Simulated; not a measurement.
# Cost against accuracy in the optics of MoSeS (model structure), part 2 of 2

Settings are changed, step by step, from a base run on MoSeS (model structure). The cell was made here by substitution or stacking, whether or not such a phase is known.

DFT, PBE, plane-wave PAW, default files, scalar-relativistic, independent-particle optical response without local fields.

So far. Step 4 (Uniaxial strain, x -2.0 %): The static polarisability goes from 7.98 to 7.79 Å, the least direct gap goes from 1.57 to 1.66 eV, the onset goes from 1.57 to 1.66 eV and the strongest peak goes from 2.92 to 3.06 eV, at 2.1 times the base run's time. Step 5 (Spin-orbit coupling): The static polarisability goes from 7.98 to 8.00 Å, the least direct gap goes from 1.57 to 1.47 eV, the onset goes from 1.57 to 1.47 eV and the strongest peak goes from 2.92 to 2.91 eV, at 5.3 times the base run's time.

### 7. Functional PBEsol

The cell stays as it is, so only the potential changes with the functional.

This step: DFT, PBEsol, plane-wave PAW, default files, scalar-relativistic, independent-particle optical response without local fields.

Contents of input.yaml:

```yaml
crystal:
  lattice:
    - [3.2512030372, 2.9e-09, 0.0]
    - [-1.6256015211, 2.8156244216, 0.0]
    - [0.0, 0.0, 30.2927842018]
  atoms:
    - { symbol: Mo, position: [0.0, 0.0, 0.313820832] }
    - { symbol: Se, position: [0.6666666667, 0.3333333333, 0.370071588] }
    - { symbol: S, position: [0.6666666667, 0.3333333333, 0.2633775242] }
  periodic: [true, true, false]
kpoints:
  mp_grid: { grid: [9, 9, 1] }
scf:
  occupations: { method: fixed }
hamiltonian:
  xc: pbesol
  pseudopotentials: { kind: paw }
output:
  optics:
    e_range: [0, 12]
    de: 0.05
    sigma: 0.15
    nscf_kmesh: { grid: [18, 18, 1] }
    bands: { spectra_wanted_up_to: 12 }
```

Run with:

```
> dft run input.yaml --threads 4 --pin off --max-ram 8192MiB --backend cpu --events-out ev --progress --plain --runs-dir out
```

Numbers of over 12 decimals in the logs are rounded to 6 here.

Output:

```text
[...]
Crystal: 3 atoms, lattice volume = 277.305 Å³
Basis set: ecut = 420 eV, 5525 PW (Γ)
Bands: 22, of which v1, the nominal top of the filled ones, is band 18 counted from 1 (17 counted from 0)
[...]
k-points: 12 of 81 (time reversal used)
[...]
SCF 1 converged in 14 iterations: F = -11209.015710 eV  dr2 = 3.89e-12
[...]
SCF converged after 14 iterations
Free energy (F): -11209.015710 eV
[...]
Fermi energy:    -5.691247 eV
[...]
(head of the table of spectra)
# eps_inf(xx yy zz) = 4.329386 4.329386 2.649288
# eps_inf_bands = all
# eps_inf_summed_bands(xx yy zz) = 4.310574 4.310574 2.632315
# eps_inf_completed(xx yy zz) = 4.329386 4.329386 2.649288
# k_sum = mesh_cells
# eps2_relative_error = 0.0005
# eps_inf_relative_error = 0.0040
# f_sum_n_eff(xx yy zz) = 20.318452 20.318452 20.597735 of n_electrons = 36.000000
# f_sum_n_eff_momentum_only(xx yy zz) = 20.128790 20.128790 20.339343
# n_bands = 53
# n_bands_set_by = photon_energy
# valid_up_to_ev = 16.124394
# evaluated_top_ev = 83.050000
# all_electron_strengths = true
# band_completion = completed
# lanczos_steps = 7
# wanted_up_to_ev = 12.000000
# change_inside_cells = 0.0003 (estimated)
```

Run time: 41 s. Hardware: 4 threads of Intel Xeon Platinum 8259CL at 2.50GHz (Skylake/Cascade Lake), shared host; peak memory 1.4 GiB.

Numbers from this step:

| Item | Value |
| --- | --- |
| static polarisability along x | 8.026 Å |
| onset (0.5 % absorbance, or the direct gap if higher) | 1.569 eV |
| strongest absorbance peak | 2.928 eV |
| peak absorbance | 24.00 % |
| least direct gap on the mesh | 1.569 eV |
| bands summed | 53 |
| spectra valid up to | 16.12 eV |
| program's estimate of the k-sum error in Im epsilon | 0.05 % |
| electrons in the f-sum | 20.32 |

The absorbance of the free sheet has structure finer than the step of the table below, so its rows give means over 0.5 eV, whole bins alone (the curve runs from 0 to 12 eV). Peaks (eV: height): base run 2.90: 23.4, 3.55: 18.1, 4.85: 16.8, 5.85: 15.2, 10.10: 16.5; functional PBEsol 2.95: 23.9, 3.55: 18.1, 4.85: 16.9, 5.85: 15.3, 10.05: 16.4.

The runs together. The absorbance of the free sheet by photon energy; means over each step:

```csv
photon energy (eV),base run (%),functional PBEsol (%)
1.0,4.0e-4,3.7e-4
1.5,1.73,1.70
2.0,5.83,5.78
2.5,16.2,16.1
3.0,19.4,19.9
3.5,16.6,16.7
4.0,17.0,17.0
4.5,14.1,14.3
5.0,14.9,14.8
5.5,13.9,13.9
6.0,14.6,14.7
6.5,10.2,10.5
7.0,7.59,7.43
7.5,6.16,6.36
8.0,4.88,5.14
8.5,7.57,8.25
9.0,8.58,8.87
9.5,10.7,11.0
10.0,15.5,15.6
10.5,15.4,15.5
11.0,14.2,14.0
11.5,12.4,12.0
```

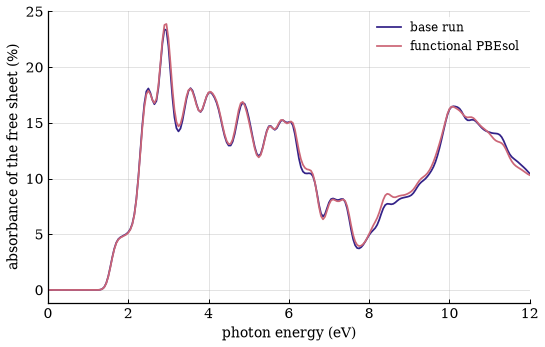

Absorbance of the free sheet against photon energy.

The static polarisability goes from 7.98 to 8.03 Å, the least direct gap stays at 1.57 eV, the onset stays at 1.57 eV and the strongest peak goes from 2.92 to 2.93 eV, at about the same cost.

### 8. Functional LDA

Another local or semilocal functional on the same cell shows how much of the result is the choice of functional.

This step: DFT, LDA, plane-wave PAW, default files, scalar-relativistic, independent-particle optical response without local fields.

Edit input.yaml of step 7 so:

```diff
@@ -15,3 +15,3 @@
 hamiltonian:
-  xc: pbesol
+  xc: lda
   pseudopotentials: { kind: paw }
```

Output:

```text
[...]
Crystal: 3 atoms, lattice volume = 277.305 Å³
Basis set: ecut = 420 eV, 5525 PW (Γ)
Bands: 22, of which v1, the nominal top of the filled ones, is band 18 counted from 1 (17 counted from 0)
[...]
k-points: 12 of 81 (time reversal used)
[...]
SCF 1 converged in 13 iterations: F = -11098.017203 eV  dr2 = 6.24e-12
[...]
SCF converged after 13 iterations
Free energy (F): -11098.017203 eV
[...]
Fermi energy:    -5.895518 eV
[...]
(head of the table of spectra)
# eps_inf(xx yy zz) = 4.365506 4.365506 2.664897
# eps_inf_bands = all
# eps_inf_summed_bands(xx yy zz) = 4.346134 4.346134 2.647447
# eps_inf_completed(xx yy zz) = 4.365506 4.365506 2.664897
# k_sum = mesh_cells
# eps2_relative_error = 0.0005
# eps_inf_relative_error = 0.0039
# f_sum_n_eff(xx yy zz) = 20.243132 20.243132 20.522029 of n_electrons = 36.000000
# f_sum_n_eff_momentum_only(xx yy zz) = 20.114427 20.114427 20.324197
# n_bands = 52
# n_bands_set_by = photon_energy
# valid_up_to_ev = 15.765620
# evaluated_top_ev = 82.600000
# all_electron_strengths = true
# band_completion = completed
# lanczos_steps = 8
# wanted_up_to_ev = 12.000000
# change_inside_cells = 0.0004 (estimated)
```

Run time: 40 s. Hardware: 4 threads; peak memory 1.4 GiB.

Read-outs, printed or worked out from the files:

```
static polarisability along x                         : 8.113 Å
onset (0.5 % absorbance, or the direct gap if higher) : 1.566 eV
strongest absorbance peak                             : 2.909 eV
peak absorbance                                       : 24.30 %
least direct gap on the mesh                          : 1.566 eV
bands summed                                          : 52
spectra valid up to                                   : 15.77 eV
electrons in the f-sum                                : 20.24
```

The absorbance of the free sheet has structure finer than the step of the table below, so its rows give means over 1 eV, whole bins alone (the curve runs from 0 to 12 eV). Peaks (eV: height): base run 2.9: 23.4, 3.5: 18.1, 4.8: 16.8, 5.8: 15.2, 10.1: 16.5; functional LDA 2.9: 24.3, 3.5: 18.0, 4.8: 16.9, 5.8: 15.3, 10.1: 16.5.

The runs together. The absorbance of the free sheet by photon energy; means over each step:

```csv
photon energy (eV),base run (%),functional LDA (%)
1,0.0791,0.0795
2,7.50,7.69
3,18.0,18.5
4,16.4,16.3
5,14.2,14.3
6,13.6,13.7
7,8.14,7.89
8,5.40,5.96
9,8.74,8.92
10,14.5,14.8
11,14.2,13.6
```

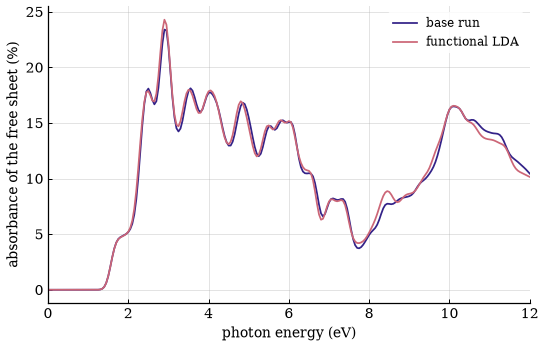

Absorbance of the free sheet against photon energy.

The static polarisability goes from 7.98 to 8.11 Å, the least direct gap stays at 1.57 eV, the onset stays at 1.57 eV and the strongest peak goes from 2.92 to 2.91 eV, at about the same cost.

### 9. Cost and result

Missteps, static runs and runs along another axis are left out of this table.

Times are for 4 threads of Intel Xeon Platinum 8259CL at 2.50GHz (Skylake/Cascade Lake), shared host. The series side by side:

```csv
no.,run,static polarisability along x (Å),"onset (0.5 % absorbance, or the direct gap if higher) (eV)",strongest absorbance peak (eV),time,memory (GiB)
1,spectrum,7.977,1.567,2.922,47 s,1.4
2,"uniaxial strain, x -2.0 %",7.786,1.658,3.064,98 s,2.2
3,spin-orbit coupling,7.995,1.472,2.912,4.1 min,2.9
4,functional PBEsol,8.026,1.569,2.928,41 s,1.4
5,functional LDA,8.113,1.566,2.909,40 s,1.4
```

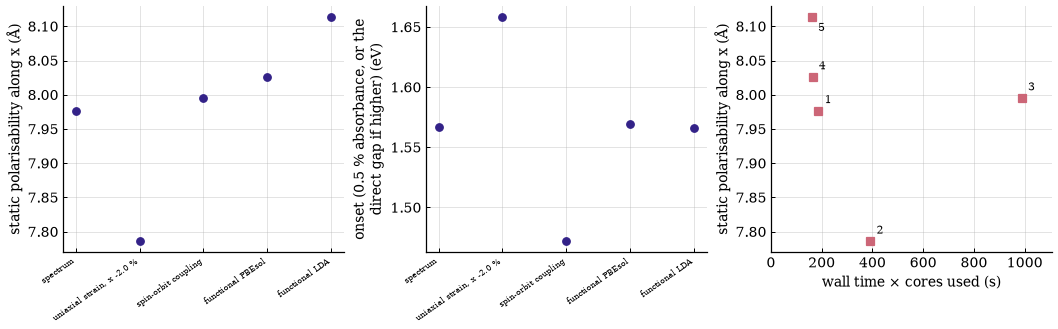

The series as plots; the last panel sets the first result against cost, with the runs numbered as in the table.

### 10. What came out

| Item | Value |
| --- | --- |
| static polarisability along x | 7.98 Å |
| onset (0.5 % absorbance, or the direct gap if higher) | 1.57 eV |
| strongest absorbance peak | 2.92 eV |
| peak absorbance | 23.5 % |

**Reading.** The static polarisability, missteps apart, moves most in “uniaxial strain, x -2.0 %” (-2 %) and “functional LDA” (+2 %). It changes by under 1 % in “functional PBEsol” and “spin-orbit coupling”. Lines 0.15 eV wide carry a tail of absorption under the direct gap, past the threshold already at 1.43 eV. Across the runs of step 9 the static polarisability along x runs from 7.79 Å (uniaxial strain, x -2.0 %) to 8.11 Å (functional LDA), while the wall time spans a factor of 6.1. Excitons and phonon-assisted transitions are missing, and so are local fields; PBE gaps are as a rule too small, which pulls the onset down and the polarisability up. In the base run ε includes the program's bounded estimate of what the bands above those summed add. In the base run the cell is 30.3 Å high, and the in-plane polarisability is (ε − 1) times that height over 4π; a run in another cell uses its own height.

[Logs are printed without paths, hosts, clocks, repeated set-up lines and the standing remarks that a program may print on its own settings, such as how far it seeks lower states.]

[Hosts, paths, dates, database ids (printed as entryN), source tags and the programs' standing remarks are cut or masked in the printed files.]
